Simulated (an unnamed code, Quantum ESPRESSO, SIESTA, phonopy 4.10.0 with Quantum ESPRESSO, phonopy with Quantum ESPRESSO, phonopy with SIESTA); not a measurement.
## Si: vibrational entropy S against temperature, fitted and tested on a withheld row

The database entry behind the starting cell differs from later determinations by our own check (about 0.1 % short), so it need not match the best structure at ambient conditions.

System: Si, 2 Si in the cell, space group Fd-3m. Cell as run: a = 3.819, b = 3.819, c = 3.819 Å, angles 60.0, 60.0, 60.0°, 2 atoms.

Method: DFT LDA, scalar-relativistic, plane waves, JTH PAW pseudopotentials (phonopy 4.10.0 with Quantum ESPRESSO 7.5). Settings shared by all rows: X LDA, P JTH PAW, cutoff 40 Ry, smearing width 0.002 Ry, 5×5×5 k-mesh, own relaxed cell on, 2×2×2 supercell, displacement 0.02 Å, n displaced cells 1. These are harmonic frequencies at zero temperature: anharmonic shifts and linewidths and thermal expansion are left out. The q mesh stands for a supercell only 7.6 Å across, so branches between the solved wavevectors are rough.

Harmonic thermodynamic functions per atom, summed by phonopy over a mesh off the zone centre; melting is ignored.

Results; the value marked ? is withheld:

| temperature (K) | vibrational entropy S (J/mol-atom/K) |
| --- | --- |
| 0 | 0.00 |
| 50 | 1.44 |
| 100 | 5.18 |
| 200 | 13.24 |
| 300 | 20.47 |
| 400 | 26.47 |
| 500 | 31.45 |
| 600 | 35.67 |
| 700 | ? |
| 800 | 42.51 |
| 900 | 45.36 |
| 1000 | 47.92 |

**Question.** Choose a law, fit it, and give the withheld vibrational entropy S (temperature = 700 K).

**Law.** At high temperature the harmonic entropy is S = 3R [ln(T/θ₀) + 1] + b/T², with kθ₀ the geometric mean of ħω, so S − 3R ln T is a straight line in 1/T² (3R = 24.943 J/(mol K), T in K). Only rows from 300 K up are used. In symbols, S − 3R ln T = c0 + c1 (10⁴/T²), with vibrational entropy S in J/mol-atom/K.

**Fit.** Least squares on 7 rows: the means are 0.0399084 for 10⁴/T² and -123.594 for S − 3R ln T; the sums about the means are Sxx = 0.00797109 and Sxy = 0.203984. So c1 = Sxy/Sxx = 25.5905 and c0 = -123.594 − c1 × 0.0399084 = -124.615.

| temperature (K) | 10⁴/T² | S − 3R ln T | computed | fit | computed − fit |
| --- | --- | --- | --- | --- | --- |
| 300 | 0.11111 | -121.8017 | 20.47 | 20.500 | -0.030 |
| 400 | 0.0625 | -122.9775 | 26.47 | 26.432 | 0.038 |
| 500 | 0.04 | -123.5635 | 31.45 | 31.422 | 0.028 |
| 600 | 0.027778 | -123.8912 | 35.67 | 35.657 | 0.013 |
| 800 | 0.015625 | -124.2269 | 42.51 | 42.522 | -0.012 |
| 900 | 0.012346 | -124.3149 | 45.36 | 45.376 | -0.016 |
| 1000 | 0.01 | -124.3829 | 47.92 | 47.944 | -0.024 |

The intercept is 3R (1 − ln θ₀), so θ₀ = exp(1 − c0/3R) = 402 K, or 279 cm⁻¹.

**Prediction.** At temperature = 700 K, 10⁴/T² = 0.020408, the fit gives S − 3R ln T = -124.0927, so the law predicts 39.313 J/mol-atom/K. The computed value is 39.31 J/mol-atom/K, within one unit of its last digit of the prediction. The row lies between fitted rows, so this is an interpolation.

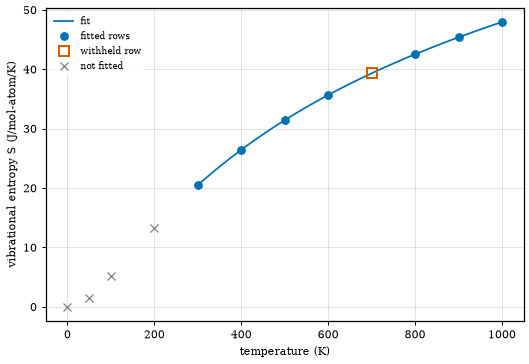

The rows, the fitted law and the withheld row.

Cost of the run (Quantum ESPRESSO, forces on displaced supercells, LDA, Si, 2 atoms in the unit cell, k-mesh 5×5×5, supercell 2×2×2): 4.1 min of wall time on 2 threads of Arm Neoverse V1, shared host.

[Hosts, paths, dates, database ids (printed as entryN), source tags and the programs' standing remarks are cut or masked in the printed files.]
